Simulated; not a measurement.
## Single-point calculation, with input and output: InP

The run: single-point calculation of InP (2 atoms in the cell). Method and program: DFT LDA, scalar-relativistic, plane waves, PAW, no spin polarisation.

The structure derives from a Materials Project entry. It belongs to a series of runs on one base structure; here: band edges sought over the zone. Figures and captions count atoms from 1; the log counts them from 0 in places.

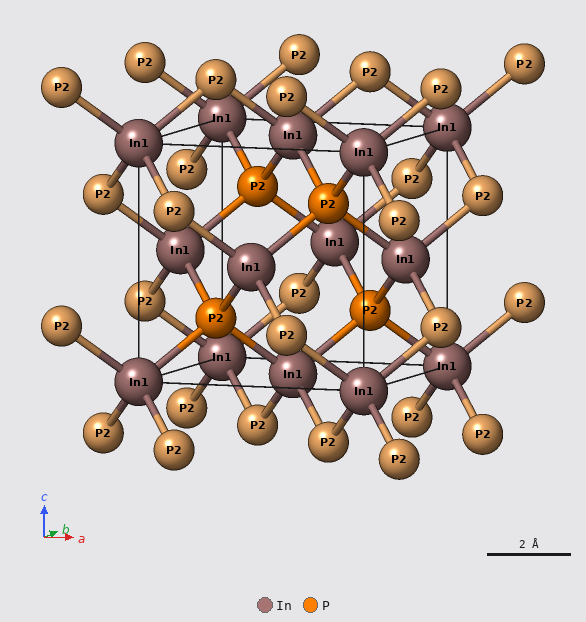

**Figure 1.** The structure (ball-and-stick view of the cell 4 times as large as that of the calculation, set on its symmetry axes, seen slightly off an axis; neighbours outside the cell are drawn fainter; atoms are numbered from 1 in the order of the input). Near neighbours in the crystal (not all of them lie inside the picture): In has 4 P at 2.52 Å; P has 4 In at 2.52 Å.

**The input**
```yaml
crystal:
  lattice:
    - [0.0, 2.9140195494, 2.9140195494]
    - [2.9140195494, 0.0, 2.9140195494]
    - [2.9140195494, 2.9140195494, 0.0]
  atoms:
    - { symbol: In, position: [0.0, 0.0, 0.0] }
    - { symbol: P, position: [0.75, 0.75, 0.75] }
basis:
  ecutwfc: 420
  xc_grid: 2
kpoints:
  mp_grid: { grid: [10, 10, 10] }
  band_path: { path: [VBM, CBM], npoints: 2 }
hamiltonian:
  xc: lda
scf:
  occupations: { method: gaussian, width: 0.01 }
output:
  forces: true
  stress: true
  eigenvalues: true
```

Command:
```bash
dft run input.yaml --threads 4 --pin off --max-ram 8192MiB --backend cpu --events-out ev --progress --plain --runs-dir out
```

**The program's output**
```
Engine: dft, aarch64-unknown-linux-gnu
Pseudopotentials: kind: paw
Pseudopotential: In, paw, valence charge 13, recommended cutoff 420 eV (normal), In.paw
Pseudopotential: P, paw, valence charge 5, recommended cutoff 420 eV (normal), P.paw
Functional definition: SPW92
  exchange = slater_x
  correlation = pw_c
Crystal: 2 atoms, lattice volume = 49.489 Å³
Basis set: ecut = 420 eV, 941 PW (Γ), exchange–correlation on 60×60×60 points (8 copies of the dense FFT grid, shifted against one another)
Bands: 13, of which v1, the nominal top of the filled ones, is band 9 counted from 1 (8 counted from 0)
Symmetry: 24 space group operations
Space group: F-43m (ITA 216), of the structure as read, at distance tolerance 3.7e-5 Å
k-points: 47 of 1000 (time reversal used)
Non-local potential: In, projectors of the file, l = 0: 2, l = 1: 2, l = 2: 2, l = 3: 2
Non-local potential: P, projectors of the file, l = 0: 2, l = 1: 2, l = 2: 2
PAW form: soft (Blöchl's): semilocal exchange-correlation on the pseudo side does not see the compensation charge
PAW frozen core: In, regenerated for the run's functional, and the local potential with it (the file was generated under x = pbe(κ = 0.804, μ = 0.2195149727645171), c = pbe(β = 0.06672455060314922))
PAW frozen core: P, regenerated for the run's functional, and the local potential with it (the file was generated under x = pbe(κ = 0.804, μ = 0.2195149727645171), c = pbe(β = 0.06672455060314922))
PAW one-centre angular grid: In, 590 points (default); XC on 64 Gauss nodes
PAW one-centre angular grid: P, 110 points (default); XC on 64 Gauss nodes
Initial density: superposition of atomic densities (neutral atoms: chi_scale 0, normalization atom), corrected by the library's trained network
Initial wavefunctions: pseudopotential atomic-orbital guess
Functional: x = slater, c = lda
SCF iter   1: F=—  HF=-6183.565185 eV  |F-HF|=—  |Δ(HF+E_count)|=         —  Δρ=8.28e-3  dr2=3.54e-2  ethr=1.77e-3  ⟨swp⟩=6.4  Hψ=4173  notcnv=0
preconditioner: auto → none  [insulator: Δε(μ)=0.512 eV  Ē_g=14.649 eV  σ=0.010 eV  W_gap=1.00  n_scr=14 (ndim 8)  ℏωp=22.4 eV  f_vac=0.018  D(μ)=0.00/eV (n_scr^D=0)  ε∞_Penn≈3.3]
SCF iter   2: F=—  HF=-6183.553230 eV  |F-HF|=—  |Δ(HF+E_count)|=   1.20e-2  Δρ=2.69e-3  dr2=2.00e-3  ethr=1.96e-4  ⟨swp⟩=3.4  Hψ=1457  notcnv=0
SCF iter   3: F=—  HF=-6183.552738 eV  |F-HF|=—  |Δ(HF+E_count)|=   4.92e-4  Δρ=8.42e-4  dr2=3.47e-4  ethr=1.11e-5  ⟨swp⟩=3.0  Hψ=1338  notcnv=0
SCF iter   4: F=—  HF=-6183.552655 eV  |F-HF|=—  |Δ(HF+E_count)|=   8.30e-5  Δρ=2.75e-4  dr2=2.35e-5  ethr=1.93e-6  ⟨swp⟩=2.8  Hψ=1181  notcnv=0
SCF iter   5: F=—  HF=-6183.552653 eV  |F-HF|=—  |Δ(HF+E_count)|=   1.76e-6  Δρ=2.16e-5  dr2=2.06e-7  ethr=1.31e-7  ⟨swp⟩=2.5  Hψ=961  notcnv=0
SCF iter   6: F=-6183.552653 eV  HF=-6183.552653 eV  |F-HF|=9.04e-10  |Δ(HF+E_count)|=   3.80e-9  Δρ=2.39e-6  dr2=2.02e-9  ethr=5.56e-10  ⟨swp⟩=6.8  Hψ=3001  notcnv=0
SCF 1 converged in 6 iterations: F = -6183.552653 eV  dr2 = 2.02e-9
  greatest PAW one-centre occupation: 0.982 electrons in one spin orbital (limit 2), on the In atom at site 0 (counted from 0), in its partial waves of l = 2
NSCF: frozen V_eff on 16 k-points
NSCF: frozen V_eff on 16 k-points
NSCF: frozen V_eff on 16 k-points
NSCF: frozen V_eff on 1 k-points
NSCF: frozen V_eff on 3 k-points
NSCF: frozen V_eff on 2 k-points
NSCF: frozen V_eff on 2 k-points
NSCF: frozen V_eff on 2 k-points
NSCF: frozen V_eff on 2 k-points
NSCF: frozen V_eff on 2 k-points
NSCF: frozen V_eff on 3 k-points
SCF converged after 6 iterations
Free energy (F): -6183.552653 eV
Harris-Foulkes:  -6183.552653 eV  (|F-HF|=9.04e-10)
Internal energy: -6183.552653 eV  (E = F + TS)
E sigma→0 (E₀):  -6183.552653 eV
Fermi energy:    7.245951 eV
--- Per-component energies (eV) ---
  E_band       = -53.800999
  E_kinetic    = 314.918080
  E_local      = -1392.550478  (includes V_loc(G=0)·N_el)
  E_nonlocal   = 405.763157
  E_hartree    = 546.478707
  E_xc         = -274.589742
  E_vxc        = -161.870159  (∫ρ·V_xc dr)
  E_paw        = -4556.362203  (= ΣΔE_a)
  E_vpaw       = -313.017734  (= ΣTr[D̂ρ^β])
  E_aug_tail   = 0.000029  (compensation charges beyond the density's cutoff)
  E_ewald      = -1227.612091
  E_core_change = 0.401888  (= ΣΔE_core)
  E_smearing   = -0.000000  (= −TS)
  E_closure    = -0.000000  (closes the sum)
  Σ components = -6183.552653   (vs F -6183.552653, Δ=0.00e0)
--- Forces (eV/Å), atoms counted from 1 ---
  atom   1  In    -0.00000000     0.00000000    -0.00000000
  atom   2  P      0.00000000    -0.00000000     0.00000000
  max |Σ_I F_I| component: 7.40e-17 eV/Å
--- Stress (GPa, compression-positive) ---
       -0.042827       0.000000      -0.000000
       -0.000000      -0.042827       0.000000
        0.000000       0.000000      -0.042827
  P = ⅓ Tr σ = -0.0428 GPa (-0.428 kbar)
--- Band table (eV; the first three rows and the last of 47) ---
  k-point 0: bands = ["-7.2531", "-7.2531", "-7.2531", "-7.0890", "-7.0890", "-4.7169", "6.9588", "6.9588", "6.9588", "7.5329", "10.9163", "10.9163", "10.9163"]
  k-point 1: bands = ["-7.2667", "-7.2478", "-7.2478", "-7.0891", "-7.0891", "-4.5978", "5.7372", "6.8272", "6.8272", "8.3566", "10.9853", "11.1103", "11.1103"]
  k-point 2: bands = ["-7.3007", "-7.2350", "-7.2350", "-7.0880", "-7.0880", "-4.2553", "4.1679", "6.5311", "6.5311", "8.6631", "11.4963", "11.4963", "11.6279"]
  k-point 46: bands = ["-7.4187", "-7.1839", "-7.1499", "-7.1157", "-7.0699", "-2.1367", "1.1454", "3.9403", "3.9585", "10.6220", "10.9206", "12.9998", "13.4132"]
```

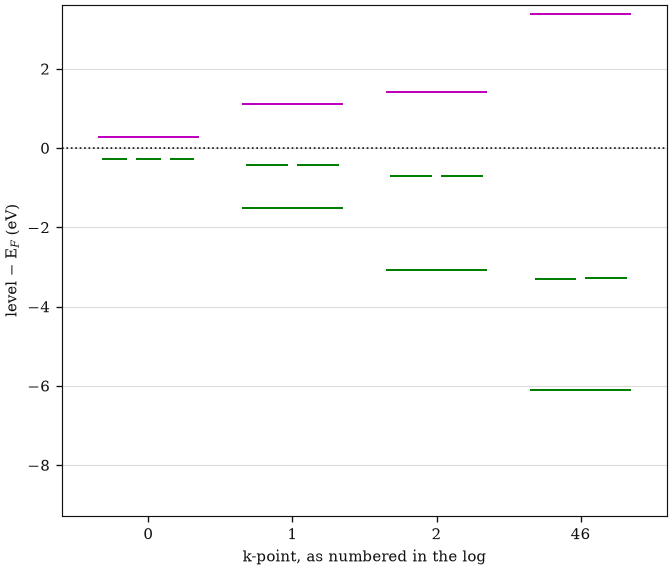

**Figure 2.** Kohn–Sham levels near the Fermi level (dotted) at the few k-points that the log prints; levels within 0.02 eV of each other stand side by side. Among these points the highest filled and lowest empty levels are 0.57 eV apart, which is the gap on the mesh.

**Results in brief**

```csv
quantity,value
outcome,converged
space group (tolerance 0.01 Å),F-43m (216)
electrons treated,18
free energy,−6183.5527 eV
Fermi energy,7.246 eV
gap on the k-point mesh,0.57 eV
gap on the band path,0.57 eV
pressure,−0.04 GPa
largest force (length of the vector),under 0.001 eV/Å
hardware,"4 threads of Arm Neoverse V2, 24 GiB of memory available, shared host"
wall time,1.3 s (CPU time 4.4 s)
peak memory,0.34 GiB
```
